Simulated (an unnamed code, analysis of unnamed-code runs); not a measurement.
**V_H (site 1) in BeH2 (Ibam), charge +1**

One charge state (+1) of a vacancy in BeH2 (Ibam), run in a cell of 108 host atoms with 1 H taken out.

Program: the unnamed code. Level of theory: plane-wave PAW DFT, PBEsol; relaxation and single points of a defect supercell at fixed charge in a uniform background. Results are calculated unless marked as measured.

## (1) Starting point

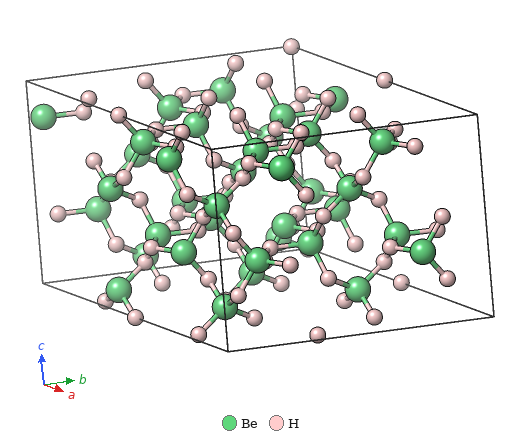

The cell as given, from a free direction (beryllium green, hydrogen pink). Bonds to atoms that aren't drawn are left out. Some periodic images of atoms are drawn too.

The cell holds 107 atoms: 36 Be and 71 H. Its edges and angles: a = 11.852 Å, b = 9.625 Å, c = 7.538 Å, α = 90.0°, β = 90.0°, γ = 66.9°. It derives from BeH2 (space group Ibam). Nearest the centre at fractional (0.610, 0.479, 0.154): Be16 at 1.43 Å, Be4 at 1.44 Å, H45 at 2.13 Å, H57 at 2.32 Å, H78 at 2.33 Å, H70 at 2.38 Å, H105 at 2.41 Å, H88 at 2.48 Å. The cell carries charge +1.

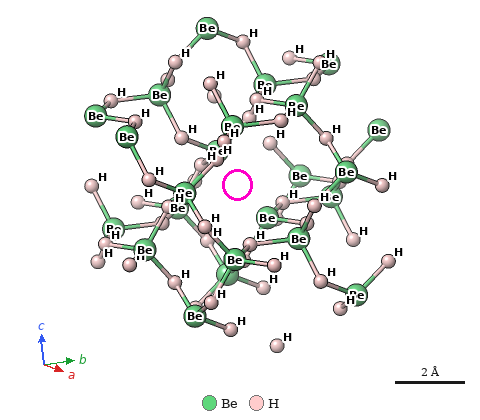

The atoms within 5 Å of the centre. A ring marks the centre wherever it is empty. Bonds to atoms that aren't drawn are left out.

Screening for the image-charge correction: ε∞ = (3.63, 3.74, 3.59), ε0 = (4.37, 5.16, 5.26), from a response run on this crystal (DFPT, PBEsol) at that run's own cell.

The cell's shortest repeat is 7.5 Å.

## (2) Geometry, PBEsol

Each atom starts 0.03 Å or so off its site in a random direction. Forces are taken at the zone centre alone. The cell holds 1 electron fewer than the neutral one, with a uniform background that keeps it neutral on the whole.

qp1.relax_smeared/input.yaml

```yaml
crystal:
  lattice:
    - [7.9866523, 8.75735955, 0.0]
    - [-3.99332615, 8.75735955, 0.0]
    - [0.0, 0.0, 7.53777216]
  atoms:
    - { symbol: Be, position: [0.16666667, 0.33333333, 0.75] }
    - { symbol: Be, position: [0.16666667, 0.83333333, 0.25] }
    - { symbol: Be, position: [0.5, 0.0, 0.75] }
[... 1 atom line left out ...]
    - { symbol: Be, position: [0.83333333, 0.16666667, 0.25] }
    - { symbol: Be, position: [0.83333333, 0.66666667, 0.75] }
[... 4 atom lines left out ...]
    - { symbol: Be, position: [0.83333333, 0.16666667, 0.75] }
    - { symbol: Be, position: [0.83333333, 0.66666667, 0.25] }
    - { symbol: Be, position: [0.26227292, 0.40582058, 0.5] }
[... 3 atom lines left out ...]
    - { symbol: Be, position: [0.92893959, 0.23915391, 0.0] }
    - { symbol: Be, position: [0.92893959, 0.73915391, 0.5] }
[... 3 atom lines left out ...]
    - { symbol: Be, position: [0.51645608, 0.65163742, 0.5] }
    - { symbol: Be, position: [0.84978941, 0.31830409, 0.5] }
    - { symbol: Be, position: [0.84978941, 0.81830409, 0.0] }
[... 3 atom lines left out ...]
    - { symbol: Be, position: [0.48354392, 0.84836258, 0.0] }
    - { symbol: Be, position: [0.81687726, 0.01502924, 0.5] }
[... 1 atom line left out ...]
    - { symbol: Be, position: [0.07106041, 0.26084609, 0.5] }
[... 2 atom lines left out ...]
    - { symbol: Be, position: [0.40439374, 0.92751276, 0.5] }
[... 1 atom line left out ...]
    - { symbol: Be, position: [0.73772708, 0.59417942, 0.5] }
    - { symbol: H, position: [0.21702854, 0.19342078, 0.15399535] }
[... 2 atom lines left out ...]
    - { symbol: H, position: [0.55036187, 0.86008745, 0.15399535] }
    - { symbol: H, position: [0.88369521, 0.02675411, 0.65399535] }
[... 1 atom line left out ...]
    - { symbol: H, position: [0.21702854, 0.19342078, 0.84600465] }
[... 2 atom lines left out ...]
    - { symbol: H, position: [0.55036187, 0.86008745, 0.84600465] }
    - { symbol: H, position: [0.88369521, 0.02675411, 0.34600465] }
[... 1 atom line left out ...]
    - { symbol: H, position: [0.05660434, 0.35384498, 0.34600465] }
[... 3 atom lines left out ...]
    - { symbol: H, position: [0.72327101, 0.18717831, 0.84600465] }
    - { symbol: H, position: [0.72327101, 0.68717831, 0.34600465] }
    - { symbol: H, position: [0.27672899, 0.31282169, 0.34600465] }
[... 2 atom lines left out ...]
    - { symbol: H, position: [0.61006233, 0.97948835, 0.34600465] }
[... 3 atom lines left out ...]
    - { symbol: H, position: [0.3071269, 0.87314396, 0.5] }
[... 1 atom line left out ...]
    - { symbol: H, position: [0.64046023, 0.53981063, 0.5] }
    - { symbol: H, position: [0.97379356, 0.2064773, 0.5] }
[... 5 atom lines left out ...]
    - { symbol: H, position: [0.81305368, 0.36721718, 0.0] }
    - { symbol: H, position: [0.81305368, 0.86721718, 0.5] }
[... 3 atom lines left out ...]
    - { symbol: H, position: [0.35953977, 0.96018937, 0.0] }
[... 1 atom line left out ...]
    - { symbol: H, position: [0.6928731, 0.62685604, 0.0] }
    - { symbol: H, position: [0.18694632, 0.13278282, 0.5] }
[... 2 atom lines left out ...]
    - { symbol: H, position: [0.52027966, 0.79944949, 0.5] }
    - { symbol: H, position: [0.85361299, 0.46611615, 0.5] }
    - { symbol: H, position: [0.85361299, 0.96611615, 0.0] }
[... 4 atom lines left out ...]
    - { symbol: H, position: [0.72327101, 0.18717831, 0.15399535] }
    - { symbol: H, position: [0.72327101, 0.68717831, 0.65399535] }
[... 2 atom lines left out ...]
    - { symbol: H, position: [0.61006233, 0.47948835, 0.15399535] }
[... 1 atom line left out ...]
    - { symbol: H, position: [0.94339566, 0.14615502, 0.15399535] }
[... 4 atom lines left out ...]
    - { symbol: H, position: [0.44963813, 0.63991255, 0.65399535] }
    - { symbol: H, position: [0.78297146, 0.30657922, 0.65399535] }
[... 4 atom lines left out ...]
    - { symbol: H, position: [0.44963813, 0.63991255, 0.34600465] }
    - { symbol: H, position: [0.78297146, 0.30657922, 0.34600465] }
    - { symbol: H, position: [0.78297146, 0.80657922, 0.84600465] }
  supercell: [1, 1, 1]
  defects: [{ vacancy: 92 }]
total_charge: 1
basis:
  ecutwfc: 420
  xc_grid: 2
hamiltonian:
  xc: pbesol
kpoints:
  mp_grid: { grid: [1, 1, 1] }
scf:
  occupations: { method: fermi_dirac, width: 0.01 }
  max_iter: 100
output:
  forces: true
  charged_corrections: { epsilon: [3.63, 3.74, 3.59], static_epsilon: [4.37, 5.16, 5.26] }
relax:
  f_tol: 0.01
  max_steps: 80
  random_displacement: { amplitude: 0.03, seed: 7 }
checkpoint:
  write: "../qp1.relax_smeared.run"
  compress: false
  write_wavefunctions: true
  write_every: 100000
```

The run is started by

```bash
> dft run input.yaml --threads 4 --pin off --max-ram 7536MiB --backend cpu --events-out ev --progress --plain --runs-dir out
```

Numbers of over 12 decimals in the logs are rounded to 6 here.

The program printed:

```text
[... repeated set-up lines and file paths are left out, and long positions are rounded to six places ...]
Engine: dft, aarch64-unknown-linux-gnu
Pseudopotentials: kind: paw
Pseudopotential: Be, paw, valence charge 2, recommended cutoff 420 eV (normal), Be.paw
Pseudopotential: H, paw, valence charge 1, recommended cutoff 420 eV (normal), H.paw
Functional definition: PBEsol
  exchange = pbesol_x
  correlation = pbesol_c
Crystal: 107 atoms, lattice volume = 790.810 Å³
Basis set: ecut = 420 eV, 15479 PW (Γ), exchange–correlation on 160×144×108 points (8 copies of the dense FFT grid, shifted against one another)
Bands: 178, of which v1, the nominal top of the filled ones, is band 71 counted from 1 (70 counted from 0)
Symmetry: 1 space group operations
k-points: 1
Non-local potential: Be, projectors of the file, l = 0: 2, l = 1: 2, l = 2: 1
Non-local potential: H, projectors of the file, l = 0: 2, l = 1: 1
PAW form: soft (Blöchl's): semilocal exchange-correlation on the pseudo side does not see the compensation charge
PAW frozen core: Be, regenerated for the run's functional, and the local potential with it (the file was generated under x = pbe(κ = 0.804, μ = 0.219515), c = pbe(β = 0.066725))
PAW one-centre angular grid: Be, 110 points (default); XC on 64 Gauss nodes
PAW one-centre angular grid: H, 110 points (default); XC on 64 Gauss nodes
Initial density: superposition of atomic densities (neutral atoms scaled as one to the charged cell's electrons: chi_scale 0, normalization atom), corrected by the library's trained network
Initial wavefunctions: pseudopotential atomic-orbital guess
Functional: x = pbesol(κ = 0.804, μ = 0.123457), c = pbesol(β = 0.046)
SCF iter   1: F=—  HF=-4366.123186 eV  |F-HF|=—  |Δ(HF+E_count)|=         —  Δρ=8.91e-3  dr2=1.21e0  ethr=1.77e-3  ⟨swp⟩=8.0  Hψ=1094  notcnv=0  defer=31
preconditioner: auto → Resta (q_TF=auto, 2.049 Å⁻¹)  ε∞=2.8  [insulator: Δε(μ)=2.267 eV  Ē_g=11.852 eV  σ=0.010 eV  W_gap=1.00  n_scr=116 (ndim 8)  ℏωp=15.7 eV  f_vac=0.000  D(μ)=0.00/eV (n_scr^D=0)  ε∞_Penn≈2.8]
SCF iter   2: F=—  HF=-4365.841048 eV  |F-HF|=—  |Δ(HF+E_count)|=   2.82e-1  Δρ=4.69e-3  dr2=2.51e-1  ethr=8.50e-4  ⟨swp⟩=2.0  Hψ=206  notcnv=0  defer=61
SCF iter   3: F=—  HF=-4365.787193 eV  |F-HF|=—  |Δ(HF+E_count)|=   5.39e-2  Δρ=8.24e-4  dr2=7.50e-3  ethr=1.76e-4  ⟨swp⟩=2.0  Hψ=122  notcnv=0  defer=103
SCF iter   4: F=—  HF=-4365.789408 eV  |F-HF|=—  |Δ(HF+E_count)|=   2.22e-3  Δρ=1.66e-4  dr2=2.71e-4  ethr=5.28e-6  ⟨swp⟩=2.0  Hψ=146  notcnv=0  defer=103
SCF iter   5: F=—  HF=-4365.789568 eV  |F-HF|=—  |Δ(HF+E_count)|=   1.60e-4  Δρ=3.12e-5  dr2=1.48e-5  ethr=1.91e-7  ⟨swp⟩=2.0  Hψ=250  notcnv=0  defer=103
SCF iter   6: F=-4365.789578 eV  HF=-4365.789578 eV  |F-HF|=2.53e-7  |Δ(HF+E_count)|=   9.67e-6  Δρ=8.18e-6  dr2=7.83e-7  ethr=1.76e-9  ⟨swp⟩=4.0  Hψ=377  notcnv=0
SCF 1 converged in 6 iterations: F = -4365.789578 eV  dr2 = 7.83e-7
  greatest PAW one-centre occupation: 0.380 electrons in one spin orbital (limit 2), on the Be atom at site 22 (counted from 0), in its partial waves of l = 0
relax step   1: F+E_penalty+E_count = -4365.78957830 eV  Δ(F+E_penalty+E_count) = +0.000e0 eV  max|allowed force component| = 2.085e0 eV/Å  Δτ_max = 0.0000 Å  (6 SCF iters, dr2 threshold 2.50e-6 eV, accepted)
[... the SCF cycles and remarks between the steps are left out from here to the last step ...]
relax step   2: F+E_penalty+E_count = -4366.92224780 eV  Δ(F+E_penalty+E_count) = -1.133e0 eV  max|allowed force component| = 1.135e0 eV/Å  Δτ_max = 0.1908 Å  (5 SCF iters, dr2 threshold 1.00e-4 eV, accepted)
relax step   3: F+E_penalty+E_count = -4367.52750145 eV  Δ(F+E_penalty+E_count) = -6.053e-1 eV  max|allowed force component| = 5.375e-1 eV/Å  Δτ_max = 0.1948 Å  (6 SCF iters, dr2 threshold 8.06e-5 eV, accepted)
relax step   4: F+E_penalty+E_count = -4367.76775899 eV  Δ(F+E_penalty+E_count) = -2.403e-1 eV  max|allowed force component| = 3.759e-1 eV/Å  Δτ_max = 0.2000 Å  (6 SCF iters, dr2 threshold 6.48e-5 eV, accepted)
relax step   5: F+E_penalty+E_count = -4367.92452059 eV  Δ(F+E_penalty+E_count) = -1.568e-1 eV  max|allowed force component| = 2.293e-1 eV/Å  Δτ_max = 0.1949 Å  (6 SCF iters, dr2 threshold 3.17e-5 eV, accepted)
relax step   6: F+E_penalty+E_count = -4367.98441305 eV  Δ(F+E_penalty+E_count) = -5.989e-2 eV  max|allowed force component| = 1.259e-1 eV/Å  Δτ_max = 0.2000 Å  (6 SCF iters, dr2 threshold 1.96e-5 eV, accepted)
relax step   7: F+E_penalty+E_count = -4368.00199866 eV  Δ(F+E_penalty+E_count) = -1.759e-2 eV  max|allowed force component| = 8.455e-2 eV/Å  Δτ_max = 0.0834 Å  (5 SCF iters, dr2 threshold 4.78e-6 eV, accepted)
relax step   8: F+E_penalty+E_count = -4367.99555829 eV  Δ(F+E_penalty+E_count) = +6.440e-3 eV  max|allowed force component| = 1.371e-1 eV/Å  Δτ_max = 0.2000 Å  (6 SCF iters, dr2 threshold 2.15e-6 eV, rejected (line search))
relax step   9: F+E_penalty+E_count = -4368.01245752 eV  Δ(F+E_penalty+E_count) = -1.046e-2 eV  max|allowed force component| = 2.941e-2 eV/Å  Δτ_max = 0.0975 Å  (6 SCF iters, accepted)
relax step  10: F+E_penalty+E_count = -4368.01396600 eV  Δ(F+E_penalty+E_count) = -1.508e-3 eV  max|allowed force component| = 2.154e-2 eV/Å  Δτ_max = 0.0546 Å  (5 SCF iters, dr2 threshold 1.05e-7 eV, accepted)
relax step  11: F+E_penalty+E_count = -4368.01376593 eV  Δ(F+E_penalty+E_count) = +2.001e-4 eV  max|allowed force component| = 3.796e-2 eV/Å  Δτ_max = 0.0573 Å  (5 SCF iters, rejected (line search))
SCF iter   1: F=—  HF=-4368.016258 eV  |F-HF|=—  |Δ(HF+E_count)|=         —  Δρ=9.45e-4  dr2=4.78e-3  ethr=3.22e-5  ⟨swp⟩=5.0  Hψ=500  notcnv=0  defer=92
SCF iter   2: F=—  HF=-4368.015299 eV  |F-HF|=—  |Δ(HF+E_count)|=   9.60e-4  Δρ=4.80e-4  dr2=1.17e-3  ethr=3.36e-6  ⟨swp⟩=1.0  Hψ=205  notcnv=0  defer=102
SCF iter   3: F=—  HF=-4368.015009 eV  |F-HF|=—  |Δ(HF+E_count)|=   2.89e-4  Δρ=2.26e-5  dr2=3.85e-6  ethr=8.21e-7  ⟨swp⟩=2.0  Hψ=137  notcnv=0  defer=102
SCF iter   4: F=—  HF=-4368.014851 eV  |F-HF|=—  |Δ(HF+E_count)|=   1.59e-4  Δρ=5.15e-6  dr2=2.36e-7  ethr=2.71e-9  ⟨swp⟩=2.0  Hψ=147  notcnv=0  defer=102
SCF iter   5: F=-4368.014851 eV  HF=-4368.014851 eV  |F-HF|=5.12e-9  |Δ(HF+E_count)|=   1.43e-7  Δρ=9.18e-7  dr2=1.02e-8  ethr=7.04e-11  ⟨swp⟩=3.0  Hψ=324  notcnv=0
SCF 12 converged in 5 iterations: F = -4368.014851 eV  dr2 = 1.02e-8
relax step  12: F+E_penalty+E_count = -4368.01485088 eV  Δ(F+E_penalty+E_count) = -8.849e-4 eV  max|allowed force component| = 5.912e-3 eV/Å  Δτ_max = 0.0257 Å  (5 SCF iters, accepted)
NSCF: frozen V_eff on 1 k-points
the band table was solved once a step of the walk had ended and its energy, with any forces and stress, was formed, with the checks that follow a solve (908 applications of the Hamiltonian). They found nothing against the state; [...]
SCF converged after 5 iterations
Free energy (F): -4368.014851 eV
Harris-Foulkes:  -4368.014851 eV  (|F-HF|=5.12e-9)
Internal energy: -4368.014851 eV  (E = F + TS)
E sigma→0 (E₀):  -4368.014851 eV
Fermi energy:    1.365700 eV
--- Per-component energies (eV) ---
  E_band       = -498.254480
  E_kinetic    = 1676.156057
  E_local      = -1546.515597  (includes V_loc(G=0)·N_el)
  E_nonlocal   = 273.887537
  E_hartree    = 361.245764
  E_xc         = -1305.317574
  E_vxc        = -1528.978771  (∫ρ·V_xc dr)
  E_paw        = -2096.424844  (= ΣΔE_a)
  E_vpaw       = -95.203824  (= ΣTr[D̂ρ^β])
  E_aug_tail   = -0.091508  (compensation charges beyond the density's cutoff)
  E_ewald      = -1731.297815
  E_core_change = 0.343128  (= ΣΔE_core)
  E_smearing   = -0.000000  (= −TS)
  E_closure    = 0.000000  (closes the sum)
  E_deformation_potential = 9.050104  (in the stress; not in F)
  Σ components = -4368.014851   (vs F -4368.014851, Δ=0.00e0)
--- Forces (eV/Å), atoms counted from 1 ---
  atom   1  Be    -0.00010606     0.00158766    -0.00062436
  atom   2  Be     0.00094660    -0.00002863     0.00027673
  [... 1 atom left out ...]
  atom   4  Be    -0.00469362     0.00014610    -0.00011597
  [... 11 atoms left out ...]
  atom  16  Be    -0.00032858    -0.00364804    -0.00005766
  [... 28 atoms left out ...]
  atom  45  H      0.00041462     0.00082554    -0.00105940
  [... 11 atoms left out ...]
  atom  57  H      0.00345321     0.00076006     0.00475718
  [... 12 atoms left out ...]
  atom  70  H      0.00249270    -0.00071642     0.00036047
  atom  71  H     -0.00121221     0.00059820    -0.00001089
  [... 6 atoms left out ...]
  atom  78  H      0.00223527     0.00156916     0.00161276
  [... 9 atoms left out ...]
  atom  88  H      0.00223463    -0.00141091     0.00058339
  [... 16 atoms left out ...]
  atom 105  H      0.00214134    -0.00356622     0.00071395
  atom 106  H      0.00036864    -0.00073783    -0.00144531
  [... 1 atom left out ...]
  max |Σ_I F_I| component: 3.30e-5 eV/Å
--- Charged-cell corrections in eV (Makov–Payne, q = +1.000 e, ε = [4.370, 5.160, 5.260]) ---
  F (periodic)     = -4368.014851  (uncorrected; the corrections below are reported, never added to it)
  E_corr1          = +0.426413  (monopole, q²α_M/2ε̄L, of the cell on which ε is isotropic)
  F Makov-Payne    = -4367.588438  (F + E_corr1; no measured alignment; for a localised charge, not one spread in a band: unchecked)
  no potential alignment in this run, which stands beside a crystal: run the host's input off dft write-host-input, and read the two finished runs by dft place-levels (neither reads a slab, a wire or a sheet, whose cell leaves a vacuum)
--- Band table (eV) ---
  k-point 0: bands = ["-8.1930", "-7.2842", "-7.2458", "-7.0076", [... 170 left out ...] "12.5703", "12.6538", "12.7356", "12.7809"]
--- Relaxed structure (12 steps of the walk, 10 accepted, 0 SCFs on fresh bases) ---
  F+E_penalty+E_count = -4368.01485088 eV   max|allowed force component| = 5.912e-3 eV/Å
  atoms:
    - { symbol: Be, position: [0.168142, 0.333553, 0.745060] }
    - { symbol: Be, position: [0.164893, 0.836803, 0.246543] }
    [... 1 atom left out ...]
    - { symbol: Be, position: [0.439595, 0.491608, 0.319288] }
    [... 11 atoms left out ...]
    - { symbol: Be, position: [0.599189, 0.637569, -0.082309] }
    [... 28 atoms left out ...]
    - { symbol: H, position: [0.549144, 0.358699, 0.354328] }
    [... 11 atoms left out ...]
    - { symbol: H, position: [0.615828, 0.495404, 0.841330] }
    [... 12 atoms left out ...]
    - { symbol: H, position: [0.487368, 0.696822, 0.021135] }
    - { symbol: H, position: [0.813163, 0.369789, 0.002323] }
    [... 6 atoms left out ...]
    - { symbol: H, position: [0.699918, 0.630233, 0.023016] }
    [... 9 atoms left out ...]
    - { symbol: H, position: [0.370577, 0.511277, 0.163358] }
    [... 16 atoms left out ...]
    - { symbol: H, position: [0.446262, 0.634681, 0.346636] }
    - { symbol: H, position: [0.780303, 0.308061, 0.348591] }
    [... 1 atom left out ...]
```

Elapsed: 37 s, on 4 threads of Arm Neoverse V1, shared host; peak memory 0.79 GiB; 2.3 min of CPU time.

Step by step:

```csv
step,energy less that of the first step (eV),largest force component (eV/Å)
1,0.0000,2.0849
2,-1.1327,1.1353
3,-1.7379,0.5375
4,-1.9782,0.3759
5,-2.1349,0.2293
6,-2.1948,0.1259
7,-2.2124,0.0845
8,-2.2060,0.1371
9,-2.2229,0.0294
10,-2.2244,0.0215
11,-2.2242,0.0380
12,-2.2253,0.0059
```

Relaxation steps 8, 11 were tried and not accepted.

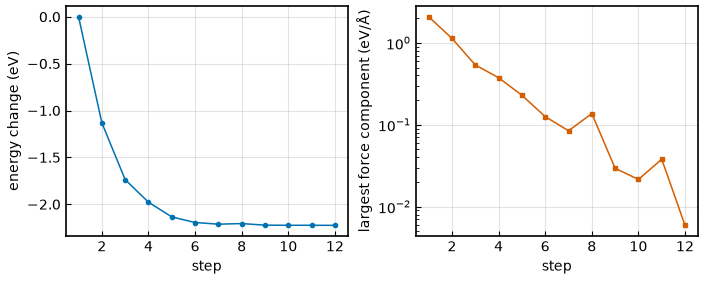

Energy and largest force along the relaxation.

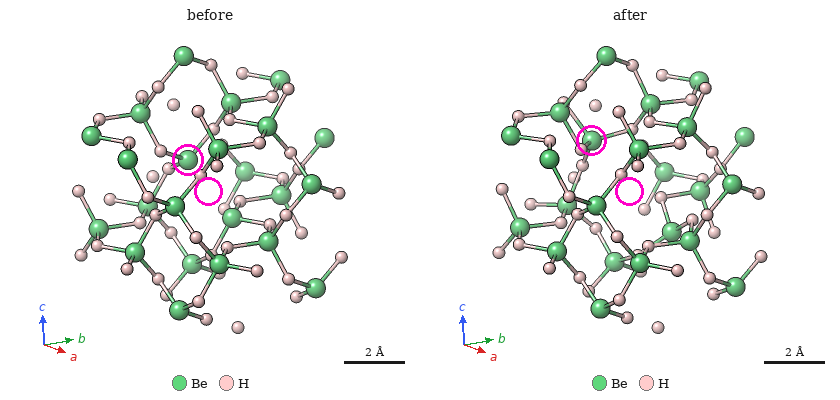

Before and after: the atoms that start within 5 Å of the centre. Be4, which moves most, is ringed if it is among them. A ring with no atom in it marks the empty centre. Bonds to atoms that aren't drawn are left out.

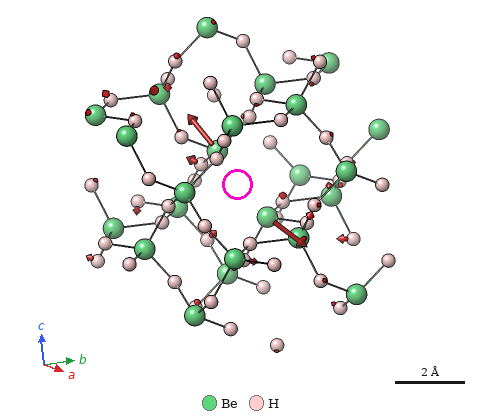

Displacements in the relaxation from the typed sites near the centre, exaggerated, the mean shift taken out; the longest in the cell stands for 0.91 Å. A ring marks the centre wherever it is empty. Bonds to atoms that aren't drawn are left out.

The atoms that moved most (Å, from the sites as typed, ahead of the random displacement, the mean shift of all atoms taken out):

```csv
atom,dx,dy,dz,length
Be4,-0.451,-0.601,0.522,0.915
Be16,-0.233,0.603,-0.620,0.896
H88,-0.119,-0.249,0.071,0.285
Be27,0.216,-0.038,0.141,0.260
H46,0.115,-0.217,0.041,0.249
H52,0.027,0.142,0.146,0.206
H78,0.041,0.093,0.173,0.201
H69,0.083,-0.075,0.163,0.197
```

The largest force component ends at 0.0059 eV/Å, within the tolerance of 0.01 eV/Å. The energy fell by 2.23 eV, counted from the randomly displaced start.

The atoms nearest to the centre after the run:

```csv
atom,distance (Å)
H45,2.194
H70,2.259
Be16,2.313
H78,2.330
Be4,2.337
H57,2.365
H105,2.415
H71,2.494
H106,2.516
```

(Part 1 of 2 ends here.)

[Logs are printed without paths, hosts, clocks, repeated set-up lines and the standing remarks that a program may print on its own settings, such as how far it seeks lower states.]

[Hosts, paths, dates, database ids (printed as entryN), source tags and the programs' standing remarks are cut or masked in the printed files.]

[A defect's name tells the site on which it was built; relaxed atoms can leave that site.]

[For some hosts the program warned that the k-mesh of the response run may be too coarse for force constants and the static dielectric constant; such warnings are not shown here.]
